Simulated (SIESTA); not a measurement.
**Cd: 7 runs along one coordinate**

System: Cd (P6₃/mmc, 2 atoms in the cell).
Method: Kohn-Sham DFT of a periodic cell, PBE, PseudoDojo 0.4 standard NC, numerical atomic orbitals, no spin polarisation (SIESTA 5.4.2).

The 7 runs differ only in the geometry, by an even scaling of the cell at fixed fractional positions. The structure derives from an entry of the Crystallography Open Database.

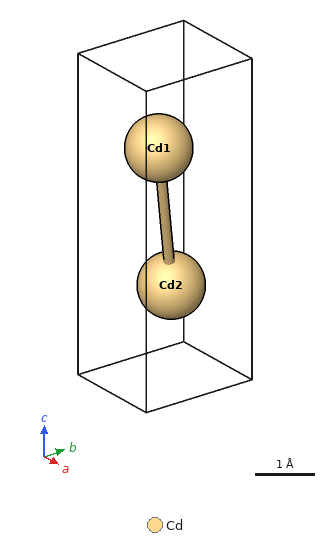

Figure 1. The structure of run 4 (ball-and-stick view of the cell of the calculation, seen slightly off an axis; atoms are numbered from 1 in the order of the input).

**The input of run 4**
```
SystemName                      Cadmium
SystemLabel                     Cd
NumberOfSpecies                 1
NumberOfAtoms                   2
%block ChemicalSpeciesLabel
  1  48 Cd
%endblock ChemicalSpeciesLabel

UseStructFile                   true

%block kgrid.MonkhorstPack
   10   0   0  0.0
    0  10   0  0.0
    0   0   5  0.0
%endblock kgrid.MonkhorstPack
XC.Functional                   GGA
XC.Authors                      PBE
PAO.BasisSize                   DZP
PAO.EnergyShift                 0.002 Ry
Mesh.Cutoff                     800 Ry
OccupationFunction              FD
ElectronicTemperature           0.05 eV
MaxSCFIterations                120
SCF.MustConverge                false
SCF.Mixer.Method                Pulay
SCF.Mixer.Weight                0.25
SCF.Mixer.History               8
SCF.DM.Tolerance                5.0e-05
SCF.H.Tolerance                 1.0e-03 eV
WriteForces                     true
Charge.Mulliken                 end
Charge.Hirshfeld                end
Charge.Voronoi                  end
SaveRho                         true
SaveElectrostaticPotential      true
```

**File Cd.STRUCT_IN of run 4**
```
   2.9788700000     0.0000000000     0.0000000000
  -1.4894350000     2.5797770946     0.0000000000
   0.0000000000     0.0000000000     5.6176500000
2
1  48    0.6666666667     0.3333333333     0.7500000000
1  48    0.3333333333     0.6666666667     0.2500000000
```

Command:
```bash
siesta < Cd.fdf > Cd.out 2>&1
```

Lattice vectors (Å) and fractional positions of run 4:
```
   2.978870    0.000000    0.000000
  -1.489435    2.579777    0.000000
   0.000000    0.000000    5.617650
Cd  0.666667  0.333333  0.750000
Cd  0.333333  0.666667  0.250000
```

Run 3 has the same physical settings and fractional positions; its lattice vectors (Å) are:
```
   2.958877    0.000000    0.000000
  -1.479438    2.562463    0.000000
   0.000000    0.000000    5.579947
```

**Results, with one run withheld**

```csv
run,volume per atom (Å³),"free energy per atom, from the lowest run given (meV)",pressure (GPa)
1,20.290,46.56,7.38
2,20.722,29.27,5.52
3,21.154,?,?
4,21.585,7.47,2.65
5,22.017,2.19,1.32
6,22.449,0.00,0.35
7,22.880,0.26,−0.55
```

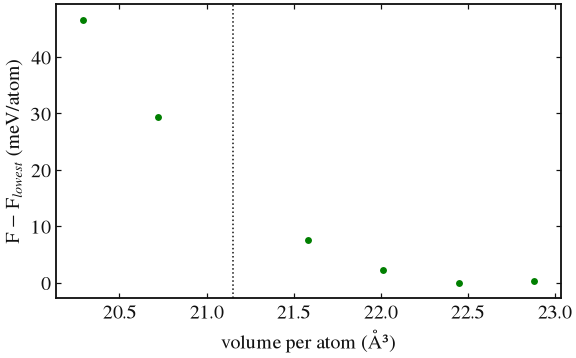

Figure 2. Free energy per atom of the runs given; the dotted line marks run 3.

What should run 3 give?

A cubic polynomial in V^(−2/3) (the Birch–Murnaghan form), fitted to the 6 runs given, misses them by at most 0.09 meV per atom. With x = V^(−2/3) − 0.12883 Å⁻², it reads F = 6.8995 + 3901.4 x + 5.4803e+05 x² + 4.0524e+06 x³ (meV per atom). At run 3 it gives 16.37 meV per atom, and the run itself gives 16.45. The slope of the fit gives a pressure −dF/dV of 3.99 GPa there, and the run prints 4.05 GPa. The two needn't agree exactly: the fit is approximate, and the printed stress is taken on a finite basis. The fit has its minimum at 22.596 Å³ per atom, where V d²F/dV² gives 49.6 GPa. Cell shape and fractional positions are held, so this is the stiffness under even scaling; the relaxed bulk modulus wasn't computed.

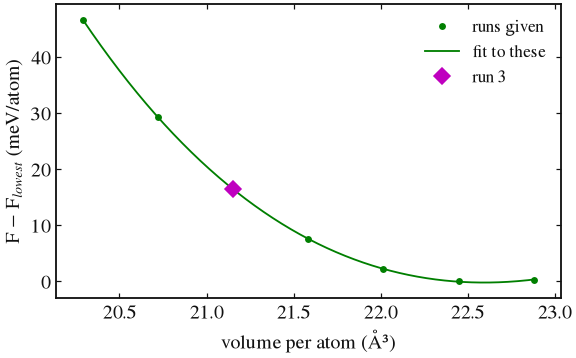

Figure 3. The fit and the withheld run.

**Some lines of the output (run 3)**
```
[...]
outcell: Cell volume (Ang**3)        :     42.3072
stepf: Fermi-Dirac step function
siesta: Etot    =     -9540.409949
siesta: FreeEng =     -9540.412623
        iscf     Eharris(eV)        E_KS(eV)     FreeEng(eV)     dDmax    Ef(eV) dHmax(eV)
siesta: E_KS(eV) =            -9541.4102
siesta: E_KS - E_eggbox =     -9541.4102
siesta: Etot    =     -9541.410199
siesta: FreeEng =     -9541.412330
siesta:         Fermi =      -2.797444
siesta: Cell volume =         42.307220 Ang**3
    Orbital volume contribution        =           2.032741 eV
```

Notes: With a small basis of atomic orbitals these values can differ much from converged plane-wave results.

Cost: 7 timed runs behind this (PBE single point; inputs of 2 atoms) needed 21 to 24 s of wall time each (median 23 s), on one thread of Arm Neoverse V2. Launch command of the longest: `siesta Cd.fdf > Cd.out 2>&1`. The hosts were shared with other jobs, which can slow a run.
